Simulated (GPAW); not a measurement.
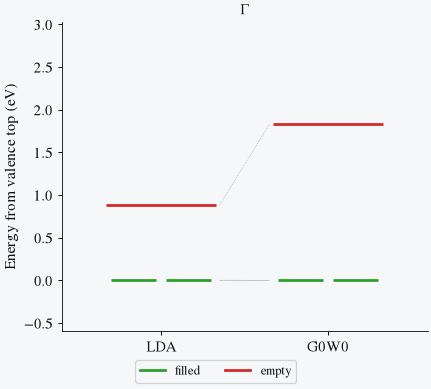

Levels at Γ in LDA and in G0W0, each set counted from its own valence top.

System: wurtzite CdS, space group P6_3mc (No. 186), 4 atoms in the cell; a = 4.150 Å, c = 6.737 Å (hexagonal axes). Starting point: LDA, the program's PAW data sets (release 1.2.1) made for this functional, no spin polarisation, no spin-orbit coupling, 4×4×2 k mesh, 450 eV cutoff, Fermi-Dirac smearing of 0.001 eV (GPAW). Many-body step: G0W0 with response cutoff 80 eV, frequency model plasmon pole and response bands 163, extrapolated in the response cutoff.

> What does G0W0 do to the gap?

Over the k points that were corrected, the smallest gap goes from 0.89 eV in LDA (direct at Γ) to 1.83 eV in G0W0 (direct at Γ), a change of +0.94 eV (+107 %).

> What are the quasiparticle weights at the band edges?

The quasiparticle weight (renormalisation factor) lies between 0.78 and 0.81 for the top filled and first empty levels.

```csv
k point,LDA direct gap (eV),G0W0 direct gap (eV)
Γ,0.89,1.83
```

The k mesh is coarse (spacing up to 0.47 Å⁻¹), so the values aren't converged. The quasiparticle gap is taken among the few k points that were corrected. The long-wavelength limit can be off by several per cent where d states take part. The mesh is finite, so these values aren't fully converged.

Run time: the GPAW run behind this (4 atoms in its input) needed 4.5 min of wall time on one thread of Intel Xeon Platinum 8375C (Ice Lake). The host was shared with other jobs.
